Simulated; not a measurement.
## C8H15NO2Zr: single-point calculation

- system: C8H15NO2Zr
- method: RKS r2SCANh/def2-SVPD

Some settings of this run were made unusual or wrong on purpose. The geometry comes from this level: PBE0-D4/def2-TZVP. Figures and captions count atoms from 1; the log counts them from 0 in places.

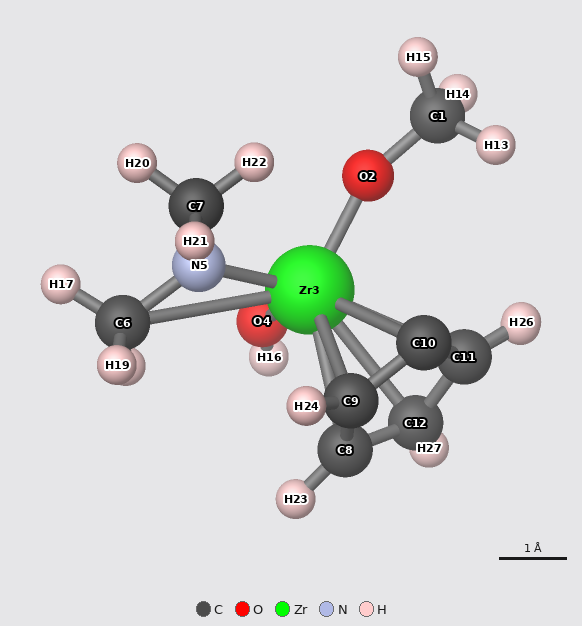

Figure 1. The structure as given in the input (ball-and-stick view, seen at a tilt; atoms are numbered from 1 in the order of the input). Sticks mark near contacts.

Input file:
```yaml
crystal:
  periodic: [false, false, false]
  atoms:
    - {symbol: C, position_ang: [-0.027907, -1.559806, -2.946215]}
    - {symbol: O, position_ang: [-0.499056, -0.969842, -1.786835]}
    - {symbol: Zr, position_ang: [-0.527063, -0.484880, 0.086878]}
    - {symbol: O, position_ang: [-2.071609, -1.279590, 0.984256]}
    - {symbol: N, position_ang: [-0.967243, 1.513728, 0.042359]}
    - {symbol: C, position_ang: [-1.504649, 2.190492, 1.192262]}
    - {symbol: C, position_ang: [-0.481977, 2.425021, -0.957863]}
    - {symbol: C, position_ang: [0.949094, -0.677421, 2.141175]}
    - {symbol: C, position_ang: [1.616862, 0.185898, 1.247274]}
    - {symbol: C, position_ang: [2.007552, -0.572297, 0.124276]}
    - {symbol: C, position_ang: [1.601089, -1.910084, 0.335398]}
    - {symbol: C, position_ang: [0.949008, -1.974552, 1.578536]}
    - {symbol: H, position_ang: [1.021726, -1.867749, -2.842909]}
    - {symbol: H, position_ang: [-0.618267, -2.447604, -3.202430]}
    - {symbol: H, position_ang: [-0.091790, -0.859511, -3.787640]}
    - {symbol: H, position_ang: [-2.394298, -1.955042, 1.573845]}
    - {symbol: H, position_ang: [-2.344795, 2.845131, 0.915705]}
    - {symbol: H, position_ang: [-1.884738, 1.472014, 1.924598]}
    - {symbol: H, position_ang: [-0.753787, 2.822359, 1.696223]}
    - {symbol: H, position_ang: [-1.282002, 3.090458, -1.316110]}
    - {symbol: H, position_ang: [0.328137, 3.070782, -0.578691]}
    - {symbol: H, position_ang: [-0.098367, 1.880514, -1.824822]}
    - {symbol: H, position_ang: [0.515298, -0.397233, 3.090478]}
    - {symbol: H, position_ang: [1.780667, 1.243897, 1.388604]}
    - {symbol: H, position_ang: [1.746638, -2.732088, -0.300552]}
    - {symbol: H, position_ang: [1.746638, -2.732088, -0.350552]}
    - {symbol: H, position_ang: [0.507389, -2.856064, 2.019689]}
basis:
  gaussian: {orbitals: def2-SVPD, point_charges: [{charge: 0.50, position_ang: [6.264, 0.480, -0.244]}]}
hamiltonian: {xc: {name: r2SCANh}}
scf: {lower_state_search: full}
output: {forces: true}
```

Hardware: 11 CPU threads, shared host.

Run as:
```bash
dft run in.yaml --threads 11 --pin off --events-out ev --progress --plain --max-ram 110592MiB --backend cuda --devices 0, --max-vram 75GiB
```

Log:
```
Functional definition: r2SCANh
  name "r2SCANh"
  cite "Bursch, Neugebauer, Ehlert & Grimme, J. Chem. Phys. 156, 134105 (2022) doi:10.1063/5.0086040"
  cite "Furness, Kaplan, Ning, Perdew & Sun, J. Phys. Chem. Lett. 11, 8208 (2020) doi:10.1021/acs.jpclett.0c02405"
  cite "Furness, Kaplan, Ning, Perdew & Sun, J. Phys. Chem. Lett. 11, 9248 (2020) doi:10.1021/acs.jpclett.0c03077"
  parent r2scan
  parameter a = 0.1
  parameter k0 = 0.174
  parameter k1 = 0.065
  parameter a1 = 4.9479
  exchange = (1 - a)*r2scan_x(k0 = k0, k1 = k1, a1 = a1) + a*exact_x
  correlation = r2scan_c
3132 factors; their error is unknown
mean field evaluation 1: about -15112.6438 eV, gradient 1.1e2 eV
mean field evaluation 2: about -15005.7679 eV, gradient 2.4e2 eV
mean field evaluation 4: about -15137.5409 eV, gradient 1.9e1 eV
mean field evaluation 8: about -15138.3551 eV, gradient 2.9e-1 eV
mean field evaluation 16: about -15138.1989 eV, gradient 1.2e-2 eV
mean field evaluation 32: about -15089.4454 eV, gradient 1.2e2 eV
mean field evaluation 64: about -15040.3715 eV, gradient 2.0e2 eV
mean field evaluation 96: about -15136.4541 eV, gradient 2.9e1 eV
mean field evaluation 128: about -15138.3136 eV, gradient 1.0e-1 eV
a density is far from that of the atoms, so the factors are made again for it
3789 factors; integrals over basis functions are off by at most 9.4e-4 eV
mean field -15138.19902701 eV, -556.3185532026 hartree, gradient 1.1e-5 eV, S^2 0.000000; 0 other end points of the search recorded, 1 dependent functions left out
the calculation of the forces begins
reference -15138.19905484 eV, -556.3185542257 hartree; 49, 49 occupied and 330, 330 virtual orbitals, 3789 factors
Total energy: -15138.19905484 eV, -556.3185542257 hartree
Atom 0 at    -0.027907    -1.559806    -2.946215 Å, force    -0.146403     0.041714     0.082368 eV/Å
Atom 1 at    -0.499056    -0.969842    -1.786835 Å, force    -0.064006    -0.223933    -0.040315 eV/Å
Atom 2 at    -0.527063    -0.484880     0.086878 Å, force     0.314087     0.634435    -0.330530 eV/Å
Atom 3 at    -2.071609    -1.279590     0.984256 Å, force    -0.082105    -0.092418     0.050122 eV/Å
Atom 4 at    -0.967243     1.513728     0.042359 Å, force     0.008420    -0.232380     0.078224 eV/Å
Atom 5 at    -1.504649     2.190492     1.192262 Å, force    -0.034486    -0.058978     0.036284 eV/Å
Atom 6 at    -0.481977     2.425021    -0.957863 Å, force     0.031316    -0.040666    -0.115175 eV/Å
Atom 7 at     0.949094    -0.677421     2.141175 Å, force    -0.060082    -0.748689     0.319684 eV/Å
Atom 8 at     1.616862     0.185898     1.247274 Å, force     0.158336    -1.473185    -0.772139 eV/Å
Atom 9 at     2.007552    -0.572297     0.124276 Å, force     1.506603    -0.931510    -2.887647 eV/Å
Atom 10 at     1.601089    -1.910084     0.335398 Å, force    -1.014022     8.442470     5.059396 eV/Å
Atom 11 at     0.949008    -1.974552     1.578536 Å, force    -0.769415    -1.876948     0.667850 eV/Å
Atom 12 at     1.021726    -1.867749    -2.842909 Å, force     0.261356     0.028562     0.016703 eV/Å
Atom 13 at    -0.618267    -2.447604    -3.202430 Å, force    -0.112221    -0.141991    -0.048028 eV/Å
Atom 14 at    -0.091790    -0.859511    -3.787640 Å, force     0.035507     0.089278    -0.113303 eV/Å
Atom 15 at    -2.394298    -1.955042     1.573845 Å, force    -0.083123    -0.054110     0.056330 eV/Å
Atom 16 at    -2.344795     2.845131     0.915705 Å, force    -0.112381     0.084258    -0.037896 eV/Å
Atom 17 at    -1.884738     1.472014     1.924598 Å, force    -0.068619    -0.110942     0.129539 eV/Å
Atom 18 at    -0.753787     2.822359     1.696223 Å, force     0.114204     0.095443     0.052418 eV/Å
Atom 19 at    -1.282002     3.090458    -1.316110 Å, force    -0.132447     0.083019    -0.022065 eV/Å
Atom 20 at     0.328137     3.070782    -0.578691 Å, force     0.104725     0.063860     0.069898 eV/Å
Atom 21 at    -0.098367     1.880514    -1.824822 Å, force     0.086167    -0.076584    -0.101303 eV/Å
Atom 22 at     0.515298    -0.397233     3.090478 Å, force    -0.266442    -0.201343     0.375790 eV/Å
Atom 23 at     1.780667     1.243897     1.388604 Å, force    -0.014009     0.294662    -0.075164 eV/Å
Atom 24 at     1.746638    -2.732088    -0.300552 Å, force     3.890699    -1.732957  5741.133153 eV/Å
Atom 25 at     1.746638    -2.732088    -0.350552 Å, force    -3.185165    -1.615360 -5743.968037 eV/Å
Atom 26 at     0.507389    -2.856064     2.019689 Å, force    -0.228617    -0.235337     0.389408 eV/Å
Dipole moment:    -0.345601    -0.854661     0.276374 e Å
```

What the run reported:

```tsv
quantity	value
outcome	converged
total energy	−15138.1991 eV
SCF solution under orbital rotations	stable
largest force (length of the vector)	5743.969 eV/Å
dipole moment	4.62 D
wall time	7.5 s (CPU time 28 s)
peak memory	1.2 GiB
```

What went wrong:

This input holds a deliberate fault: two atoms are placed far too close. The program still converged, but the numbers can't be taken as results for the intended system.

Hardware: one NVIDIA H100 GPU, with 11 threads of AMD EPYC 7R13. The machine was shared with other jobs. The program was a development build.
